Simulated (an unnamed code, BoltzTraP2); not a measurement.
**Ba2NF: deformation potentials from strained cells**

Wanted: volume and shear deformation potentials of Ba2NF, with elastic constants from the same runs. The cell was relaxed beforehand at this level; its volume lies 8.5 % under that of the starting entry.

Program: the unnamed code. Level of theory: DFT LDA, scalar-relativistic, plane waves, PAW. Results are calculated unless marked as measured.

### 1. Starting point

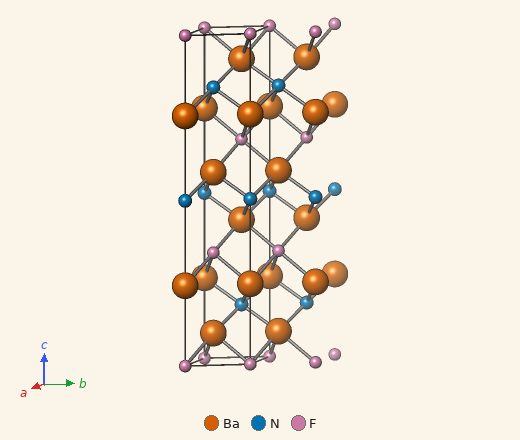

Start, viewed slightly off an axis; barium orange, nitrogen blue, fluorine pink. 1×2×1 cells are drawn. This picture shows the conventional cell, with its axes. Bonds to atoms that aren't drawn are left out. Some periodic images of atoms are drawn too.

### 2. Tight relaxation

The runs that follow take small differences, which need a base closer to rest than an ordinary relaxation gives.

Contents of input.yaml:

```yaml
crystal:
  lattice:
    - [1.9527042535, 1.1273943264, 6.4756913185]
    - [-1.9527042535, 1.1273943264, 6.4756913185]
    - [0.0, -2.2547886528, 6.4756913185]
  atoms:
    - { symbol: Ba, position: [0.7567083396, 0.7567083396, 0.7567083396] }
    - { symbol: Ba, position: [0.2432916604, 0.2432916604, 0.2432916604] }
    - { symbol: "N", position: [0.5, 0.5, 0.5] }
    - { symbol: F, position: [1.0, 0.0, 0.0] }
kpoints:
  mp_grid: { grid: [9, 9, 9] }
hamiltonian:
  xc: lda
scf:
  occupations: { method: fixed }
output:
  forces: true
  stress: true
  eigenvalues: true
  write_density: true
  write_potential: true
  elf: true
  volumetric_format: npy
relax:
  adjacent_minimum: "off"
  f_tol: 0.001
  max_steps: 60
  cell: { stress_tol: 0.01 }
```

The run is started by

```bash
$ dft run input.yaml --threads 2 --pin off --max-ram 5120MiB --backend cpu --events-out ev --progress --plain --runs-dir out
```

Numbers of over 12 decimals in the logs are rounded to 6 here.

The log of the run:

```text
[...]
cell:  # Å, volume = 85.5180 Å³
    - [1.952564, 1.127313, 6.475249]
    - [-1.952564, 1.127313, 6.475249]
    - [0, -2.254627, 6.475249]
  atoms:
    - { symbol: Ba, position: [0.756701, 0.756701, 0.756701] }
    - { symbol: Ba, position: [0.243299, 0.243299, 0.243299] }
    - { symbol: N, position: [0.5, 0.5, 0.5] }
    - { symbol: F, position: [1.0, -1.1102230246251565e-16, -5.551115123125783e-17] }
[key lines of the parts left out:]
SCF converged after 7 iterations
Free energy (F): -12731.403278 eV
Fermi energy:    9.391639 eV
P = ⅓ Tr σ = -0.0012 GPa (-0.012 kbar)
```

Elapsed: 19 s, on 2 threads of Arm Neoverse V2, shared host; peak memory 0.43 GiB.

Little changed from the start: no atom moved by 0.005 Å and no cell edge by 0.1 %.

Numbers from this step:

```
free energy                         : -12731.4033 eV
pressure                            : -0.001235 GPa
energy per atom                     : -3182.8508 eV
volume per atom                     : 21.38 Å³
VBM k                               : 0, 0.4444, -0.4444
CBM k                               : 0.1111, -0.4444, -0.4444
gap on the ground-state mesh        : 0.7743 eV
direct gap on the ground-state mesh : 0.8122 eV
```

### 3. Effective masses

The curvature is taken from levels at small steps around each extremum, in 13 directions and at two step lengths.

Contents of input.yaml:

```yaml
crystal:
  lattice:
    - [1.9525639864, 1.1273133432, 6.4752487995]
    - [-1.9525639864, 1.1273133432, 6.4752487995]
    - [0.0, -2.2546266864, 6.4752487995]
  atoms:
    - { symbol: Ba, position: [0.756701176, 0.756701176, 0.756701176] }
    - { symbol: Ba, position: [0.243298824, 0.243298824, 0.243298824] }
    - { symbol: "N", position: [0.5, 0.5, 0.5] }
    - { symbol: F, position: [1.0, 0.0, 0.0] }
kpoints:
  mp_grid: { grid: [9, 9, 9] }
hamiltonian:
  xc: lda
scf:
  occupations: { method: gaussian, width: 0.01 }
  n_extra_bands: 10
output:
  eigenvalues: true
  eigenstates:
    kpoints:
      - [0.0, -0.5, -0.5]
      - [0.002486082, -0.502486082, -0.5]
      - [0.00143534, -0.49856466, -0.50287068]
      - [0.008244543, -0.491755457, -0.491755457]
      - [0.002772864, -0.500742987, -0.502029877]
      - [0.000742987, -0.502772864, -0.497970123]
      - [0.007587697, -0.495928153, -0.494170228]
      - [-0.004071847, -0.507587697, -0.505829772]
      [... 98 more points cut here ...]
checkpoint:
  read: start.run
  write: ck
  compress: false
  write_wavefunctions: false
  write_every: 100000
```

The log of the run:

```text
Warning: checkpoint.read: basis.fft_grid_basis: the saved state records [[1, -1, 0], [0, 1, 0], [0, -1, 1]]; without it this run's FFT boxes would lie on [[1, 0, -1], [0, 1, -1], [0, 0, 1]]; this run lays them on the saved basis, on which the saved density and orbitals are stored
[...]
Crystal: 4 atoms, lattice volume = 85.518 Å³
Basis set: ecut = 420 eV, 1701 PW (Γ), FFT grids on a1−a2, a2, −a2+a3
[...]
--- Band table (eV; the first three rows and the last of 85) ---
  k-point 0: bands = [... 12 lower, 3.8815, 8.1459, 8.8595, 8.8595, 11.2934, 12.7667, 12.9386, 12.9386, ... 6 higher]
  k-point 1: bands = [... 12 lower, 3.9158, 8.2832, 8.7245, 8.9030, 11.7269, 12.4655, 13.0090, 13.2090, ... 6 higher]
  k-point 2: bands = [... 12 lower, 3.9276, 8.4980, 8.8670, 9.0028, 11.8546, 12.3222, 13.2082, 13.5743, ... 6 higher]
  k-point 84: bands = [... 12 lower, 3.8983, 8.1904, 8.8442, 8.8513, 11.8317, 12.1821, 13.0813, 13.7204, ... 6 higher]
[key lines of the parts left out:]
SCF converged after 7 iterations
Free energy (F): -12731.403278 eV
Fermi energy:    9.778807 eV
```

The job ended after 8.3 s (2 threads; peak memory 0.43 GiB).

This step gave:

```
gap                             : 0.7174 eV
least direct gap at the extrema : 0.7174 eV
```

Principal masses from central differences at 0.008 and 0.03 1/Å; none where several bands meet, where no mass tensor could be fitted or where the gap at the point is too small for a parabola. Band extrema:

```
      band  point  k1    k2    k3  valleys in the zone  degeneracy  E - E_VBM (eV)  direct gap there (eV)  m1 (m_e)  m2 (m_e)  m3 (m_e)  DOS mass of one valley (m_e)  conductivity mass (m_e)  non-parabolicity (1/eV)
conduction      F   0  -0.5  -0.5                    3           1          0.7174                 0.7174     0.407     0.409      1.22                         0.587                    0.524                        -
   valence      F   0  -0.5  -0.5                    3           1               0                 0.7174      1.18      3.89      18.8                          4.41                     2.58                        -
```

The refined gap is 0.717 eV, 57 meV under the value on the ground-state mesh, which misses an extremum. Spin–orbit coupling is left out, and with these heavy atoms it can move the edges and change the masses.

### 4. Strained cell: uniform, +0.5 %

Uniform scaling of the cell gives the volume potentials and the stiffness against it.

The cell differs from the one that the last finished run ended in (a 6.857 → 6.891 Å, b 6.857 → 6.891 Å, c 6.857 → 6.891 Å).

Contents of input.yaml:

```yaml
crystal:
  lattice:
    - [1.9623268064, 1.1329499099, 6.5076250435]
    - [-1.9623268064, 1.1329499099, 6.5076250435]
    - [0.0, -2.2658998198, 6.5076250435]
  atoms:
    - { symbol: Ba, position: [0.756701176, 0.756701176, 0.756701176] }
    - { symbol: Ba, position: [0.243298824, 0.243298824, 0.243298824] }
    - { symbol: "N", position: [0.5, 0.5, 0.5] }
    - { symbol: F, position: [1.0, 0.0, 0.0] }
kpoints:
  mp_grid: { grid: [6, 6, 6] }
hamiltonian:
  xc: lda
scf:
  occupations: { method: gaussian, width: 0.01 }
  n_extra_bands: 7
output:
  forces: true
  stress: true
  eigenvalues: true
  eigenstates:
    kpoints:
      - [0.0, 0.5, 0.5]
      - [0.5, 0.0, 0.5]
      - [0.5, 0.5, 0.0]
      - [0.0, 0.5, 0.5]
      - [0.5, 0.0, 0.5]
      - [0.5, 0.5, 0.0]
  write_potential: true
  volumetric_format: npy
relax:
  adjacent_minimum: "off"
  f_tol: 0.002
  max_steps: 30
```

The log of the run:

```text
[...]
--- Relaxed structure (4 steps of the walk, 3 accepted, 0 SCFs on fresh bases) ---
  F+E_penalty+E_count = -12731.39955825 eV   max|allowed force component| = 2.590e-5 eV/Å
  atoms:
    - { symbol: Ba, position: [0.757020, 0.757020, 0.757020] }
    - { symbol: Ba, position: [0.242980, 0.242980, 0.242980] }
    - { symbol: N, position: [0.500000, 0.500000, 0.500000] }
    - { symbol: F, position: [1.000000, -1.1102230246251565e-16, -5.551115123125783e-17] }
[key lines of the parts left out:]
SCF converged after 6 iterations
Free energy (F): -12731.399558 eV
Fermi energy:    9.590851 eV
P = ⅓ Tr σ = -0.8886 GPa (-8.886 kbar)
```

Wall time 8 s (2 threads); peak memory 0.37 GiB; 16 s of CPU time.

The steps of the relaxation:

| step | energy less that of the first step (eV) | largest force component (eV/Å) |
| --- | --- | --- |
| 1 | 0.0000 | 0.0751 |
| 2 | 0.0258 | 0.5612 |
| 3 | -0.0005 | 0.0032 |
| 4 | -0.0005 | 0.0000 |

Relaxation step 2 was tried and not accepted.

Forces are held to the 12 operations that the run works with; a distortion that breaks them can't arise in this run.

Final coordinates:

```xyz
4
Lattice="1.9623 1.1329 6.5076 -1.9623 1.1329 6.5076 0.0000 -2.2659 6.5076" Properties=species:S:1:pos:R:3 pbc="T T T"
Ba    0.0000    0.0000   14.7792
Ba    0.0000    0.0000    4.7437
N     0.0000    0.0000    9.7614
F     1.9623    1.1329    6.5076
```

From the run's Fermi level; bands 1 to 16 are filled. Levels at the listed points:

| k1 | k2 | k3 | band 14 (eV) | band 15 (eV) | band 16 (eV) | band 17 (eV) | band 18 (eV) | band 19 (eV) |
| --- | --- | --- | --- | --- | --- | --- | --- | --- |
| 0 | 0.5 | 0.5 | -1.201 | -0.5986 | -0.3773 | 0.3773 | 3.398 | 3.92 |
| 0.5 | 0 | 0.5 | -1.201 | -0.5986 | -0.3773 | 0.3773 | 3.398 | 3.92 |
| 0.5 | 0.5 | 0 | -1.201 | -0.5986 | -0.3773 | 0.3773 | 3.398 | 3.92 |
| 0 | 0.5 | 0.5 | -1.201 | -0.5986 | -0.3773 | 0.3773 | 3.398 | 3.92 |
| 0.5 | 0 | 0.5 | -1.201 | -0.5986 | -0.3773 | 0.3773 | 3.398 | 3.92 |
| 0.5 | 0.5 | 0 | -1.201 | -0.5986 | -0.3773 | 0.3773 | 3.398 | 3.92 |

The pressure is -0.89 GPa.

### 5. Strained cell: uniform, -0.5 %

The opposite sign, so that central differences cancel the even orders.

The cell differs from the one that the last finished run ended in (a 6.891 → 6.822 Å, b 6.891 → 6.822 Å, c 6.891 → 6.822 Å).

Edit input.yaml of step 4 so:

```diff
@@ -2,5 +2,5 @@
   lattice:
-    - [1.9623268064, 1.1329499099, 6.5076250435]
-    - [-1.9623268064, 1.1329499099, 6.5076250435]
-    - [0.0, -2.2658998198, 6.5076250435]
+    - [1.9428011665, 1.1216767765, 6.4428725555]
+    - [-1.9428011665, 1.1216767765, 6.4428725555]
+    - [0.0, -2.2433535529, 6.4428725555]
   atoms:
```

The log of the run:

```text
[...]
Crystal: 4 atoms, lattice volume = 84.242 Å³
Basis set: ecut = 420 eV, 1677 PW (Γ), FFT grids on a1−a2, a2, −a2+a3
Bands: 23, of which v1, the nominal top of the filled ones, is band 16 counted from 1 (15 counted from 0)
Symmetry: 12 space group operations
[...]
k-points: 32 of 216
[...]
--- Relaxed structure (4 steps of the walk, 3 accepted, 0 SCFs on fresh bases) ---
  F+E_penalty+E_count = -12731.39947482 eV   max|allowed force component| = 2.872e-5 eV/Å
  atoms:
    - { symbol: Ba, position: [0.756397, 0.756397, 0.756397] }
    - { symbol: Ba, position: [0.243603, 0.243603, 0.243603] }
    - { symbol: N, position: [0.500000, 0.500000, 0.500000] }
    - { symbol: F, position: [1.000000, 1.6653345369377348e-16, 0.0] }
[key lines of the parts left out:]
SCF converged after 6 iterations
Free energy (F): -12731.399475 eV
Fermi energy:    9.928725 eV
P = ⅓ Tr σ = 0.9590 GPa (9.590 kbar)
```

Elapsed: 8.2 s, on 2 threads; peak memory 0.37 GiB; 16 s of CPU time.

Relaxation path:

```csv
step,energy less that of the first step (eV),largest force component (eV/Å)
1,0.0000,0.0750
2,0.0230,0.5463
3,-0.0004,0.0027
4,-0.0004,0.0000
```

Relaxation step 2 was tried and not accepted.

The run keeps the 12 symmetry operations that it works with, so distortions that break them were not tested.

The relaxed structure:

```xyz
4
Lattice="1.9428 1.1217 6.4429 -1.9428 1.1217 6.4429 0.0000 -2.2434 6.4429" Properties=species:S:1:pos:R:3 pbc="T T T"
Ba    0.0000    0.0000   14.6201
Ba    0.0000    0.0000    4.7085
N     0.0000    0.0000    9.6643
F     1.9428    1.1217    6.4429
```

From the run's Fermi level; bands 1 to 16 are filled. Levels at the listed points:

| k1 | k2 | k3 | band 14 (eV) | band 15 (eV) | band 16 (eV) | band 17 (eV) | band 18 (eV) | band 19 (eV) |
| --- | --- | --- | --- | --- | --- | --- | --- | --- |
| 0 | 0.5 | 0.5 | -1.171 | -0.5661 | -0.3391 | 0.3391 | 3.508 | 4.124 |
| 0.5 | 0 | 0.5 | -1.171 | -0.5661 | -0.3391 | 0.3391 | 3.508 | 4.124 |
| 0.5 | 0.5 | 0 | -1.171 | -0.5661 | -0.3391 | 0.3391 | 3.508 | 4.124 |
| 0 | 0.5 | 0.5 | -1.171 | -0.5661 | -0.3391 | 0.3391 | 3.508 | 4.124 |
| 0.5 | 0 | 0.5 | -1.171 | -0.5661 | -0.3391 | 0.3391 | 3.508 | 4.124 |
| 0.5 | 0.5 | 0 | -1.171 | -0.5661 | -0.3391 | 0.3391 | 3.508 | 4.124 |

The pressure is 0.96 GPa.

From the first step to the last the energy fell by 0.000 eV, and the largest move was 0.006 Å (Ba2 and 1 other atom alike).

### 6. Strained cell: along x, +0.5 %

A stretch along x gives the potentials and stresses for that axis.

Edit input.yaml of step 5 so:

```diff
@@ -2,5 +2,5 @@
   lattice:
-    - [1.9428011665, 1.1216767765, 6.4428725555]
-    - [-1.9428011665, 1.1216767765, 6.4428725555]
-    - [0.0, -2.2433535529, 6.4428725555]
+    - [1.9623268064, 1.1273133432, 6.4752487995]
+    - [-1.9623268064, 1.1273133432, 6.4752487995]
+    - [0.0, -2.2546266864, 6.4752487995]
   atoms:
```

The log of the run:

```text
[...]
Crystal: 4 atoms, lattice volume = 85.946 Å³
Basis set: ecut = 420 eV, 1717 PW (Γ), FFT grids on a1−a2, a2, −a2+a3
Bands: 23, of which v1, the nominal top of the filled ones, is band 16 counted from 1 (15 counted from 0)
Symmetry: 4 space group operations
[...]
k-points: 68 of 216
[...]
--- Relaxed structure (4 steps of the walk, 3 accepted, 0 SCFs on fresh bases) ---
  F+E_penalty+E_count = -12731.40249943 eV   max|allowed force component| = 1.139e-3 eV/Å
  atoms:
    - { symbol: Ba, position: [0.756724, 0.756724, 0.756828] }
    - { symbol: Ba, position: [0.243276, 0.243276, 0.243172] }
    - { symbol: N, position: [0.5, 0.5, 0.5] }
    - { symbol: F, position: [1.0, 5.551115123125783e-17, -5.551115123125783e-17] }
[key lines of the parts left out:]
SCF converged after 6 iterations
Free energy (F): -12731.402499 eV
Fermi energy:    9.703866 eV
P = ⅓ Tr σ = -0.3162 GPa (-3.162 kbar)
```

Run time: 14 s. Hardware: 2 threads; peak memory 0.41 GiB; 27 s of CPU time.

Hardly anything moved in the relaxation; the energy changed by under 0.2 meV an atom.

From the run's Fermi level; bands 1 to 16 are filled. Levels at the listed points:

| k1 | k2 | k3 | band 14 (eV) | band 15 (eV) | band 16 (eV) | band 17 (eV) | band 18 (eV) | band 19 (eV) |
| --- | --- | --- | --- | --- | --- | --- | --- | --- |
| 0 | 0.5 | 0.5 | -1.19 | -0.5851 | -0.3657 | 0.3649 | 3.425 | 3.982 |
| 0.5 | 0 | 0.5 | -1.19 | -0.5851 | -0.3657 | 0.3649 | 3.425 | 3.982 |
| 0.5 | 0.5 | 0 | -1.196 | -0.5998 | -0.357 | 0.357 | 3.438 | 3.99 |
| 0 | 0.5 | 0.5 | -1.19 | -0.5851 | -0.3657 | 0.3649 | 3.425 | 3.982 |
| 0.5 | 0 | 0.5 | -1.19 | -0.5851 | -0.3657 | 0.3649 | 3.425 | 3.982 |
| 0.5 | 0.5 | 0 | -1.196 | -0.5998 | -0.357 | 0.357 | 3.438 | 3.99 |

### 7. Strained cell: along x, -0.5 %

The same strain reversed: the difference of the two runs gives the linear term.

Edit input.yaml of step 6 so:

```diff
@@ -2,4 +2,4 @@
   lattice:
-    - [1.9623268064, 1.1273133432, 6.4752487995]
-    - [-1.9623268064, 1.1273133432, 6.4752487995]
+    - [1.9428011665, 1.1273133432, 6.4752487995]
+    - [-1.9428011665, 1.1273133432, 6.4752487995]
     - [0.0, -2.2546266864, 6.4752487995]
```

The log of the run:

```text
[...]
Crystal: 4 atoms, lattice volume = 85.090 Å³
Basis set: ecut = 420 eV, 1689 PW (Γ), FFT grids on a1−a2, a2, −a2+a3
Bands: 23, of which v1, the nominal top of the filled ones, is band 16 counted from 1 (15 counted from 0)
Symmetry: 4 space group operations
[...]
k-points: 68 of 216
[...]
--- Relaxed structure (4 steps of the walk, 3 accepted, 0 SCFs on fresh bases) ---
  F+E_penalty+E_count = -12731.40239181 eV   max|allowed force component| = 1.131e-3 eV/Å
  atoms:
    - { symbol: Ba, position: [0.756692, 0.756692, 0.756583] }
    - { symbol: Ba, position: [0.243308, 0.243308, 0.243417] }
    - { symbol: N, position: [0.500000, 0.500000, 0.500000] }
    - { symbol: F, position: [1.0, -5.551115123125783e-17, 0.0] }
[key lines of the parts left out:]
SCF converged after 6 iterations
Free energy (F): -12731.402392 eV
Fermi energy:    9.813305 eV
P = ⅓ Tr σ = 0.3239 GPa (3.239 kbar)
```

Elapsed: 13 s, on 2 threads; peak memory 0.41 GiB.

Hardly anything moved in the relaxation; the energy changed by under 0.2 meV an atom.

From the run's Fermi level; bands 1 to 16 are filled. Levels at the listed points:

| k1 | k2 | k3 | band 14 (eV) | band 15 (eV) | band 16 (eV) | band 17 (eV) | band 18 (eV) | band 19 (eV) |
| --- | --- | --- | --- | --- | --- | --- | --- | --- |
| 0 | 0.5 | 0.5 | -1.183 | -0.5801 | -0.3518 | 0.3518 | 3.479 | 4.058 |
| 0.5 | 0 | 0.5 | -1.183 | -0.5801 | -0.3518 | 0.3518 | 3.479 | 4.058 |
| 0.5 | 0.5 | 0 | -1.175 | -0.5649 | -0.3606 | 0.3598 | 3.467 | 4.051 |
| 0 | 0.5 | 0.5 | -1.183 | -0.5801 | -0.3518 | 0.3518 | 3.479 | 4.058 |
| 0.5 | 0 | 0.5 | -1.183 | -0.5801 | -0.3518 | 0.3518 | 3.479 | 4.058 |
| 0.5 | 0.5 | 0 | -1.175 | -0.5649 | -0.3606 | 0.3598 | 3.467 | 4.051 |

(Part 1 of 2 ends here.)

[Launcher and loader lines and one remark on files are left out of these logs.]

[Logs are printed without paths, hosts, clocks, repeated set-up lines and the standing remarks that a program may print on its own settings, such as how far it seeks lower states.]

[Hosts, paths, dates, database ids (printed as entryN), source tags and the programs' standing remarks are cut or masked in the printed files.]
